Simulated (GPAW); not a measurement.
The Nb L₃ edge of atom 1 in Nb2N (P-3m1), with 3 N at 2.18 Å (pyramidal, site symmetry 3m), was computed in 2 ways: excited-electron core hole (neutral cell) and no core hole. Program and functional: GPAW, LDA, Gaussian full width 1.66 eV up to 4 eV, rising linearly to 3.5 eV at 25 eV; cells of 3 and 24 atoms (the run without a hole in the smaller).

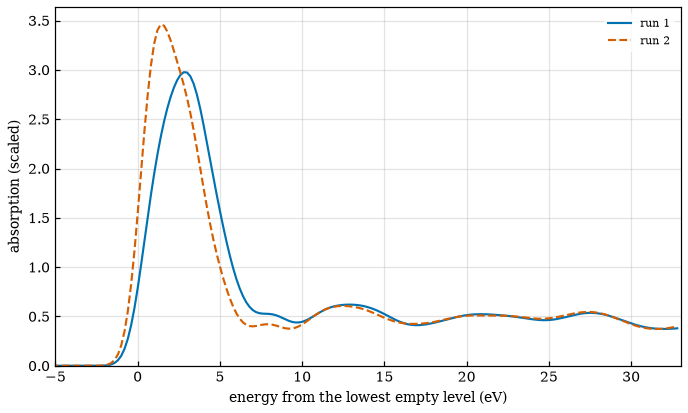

Each run is counted from its own lowest empty level or Fermi level and scaled to a mean of 1 over its first 20 eV.

Q: Which run is which?

Run 1: no core hole (area from −2 to 6 eV 13.0, main maxima 2.8 eV (2.98), 12.8 eV (0.62), 20.8 eV (0.52) and 27.6 eV (0.54)). Run 2: excited-electron core hole (neutral cell) (area from −2 to 6 eV 14.1, main maxima 1.4 eV (3.46), 12.4 eV (0.61) and 27.4 eV (0.55)). With each curve scaled to its own mean, the area from −2 to 6 eV with the hole is 14.1 against 13.0, and the centre of weight from −1 to 20 eV moves by -0.6 eV (first and strongest maxima below 20 eV: 2.8 eV (2.98) and 12.8 eV (0.62) without the hole, 1.4 eV (3.46) and 12.4 eV (0.61) with it); the shape changes all the same, by 32 % r.m.s.

What the underlying runs cost (GPAW, LDA, Nb2N, cutoff 500 eV), all on 4 MPI ranks of Arm Neoverse V2, shared host:

| run | atoms | k-mesh | spectrum's k-mesh | empty bands | core hole | wall time |
| --- | --- | --- | --- | --- | --- | --- |
| SCF | 3 | 9×9×5 | – | – | – | 14 s |
| core-level spectrum | 3 | 12×12×7 | 6×6×4 | 38 | – | 49 s |
| core-level spectrum | 24 | 3×3×3 | 3×3×3 | 282 | XCH | 16 min |

[Hosts, paths, dates, database ids (printed as entryN), source tags and the programs' standing remarks are cut or masked in the printed files.]

[Lists of maxima count a maximum above −3 eV only where it reaches 4 % of the highest in the window and stands out from its surroundings by 2 % of it (1.5 % where it reaches 55 %); shoulders and weaker maxima are passed over, and of the rest the first, up to two pre-edge ones and the few strongest are named.]
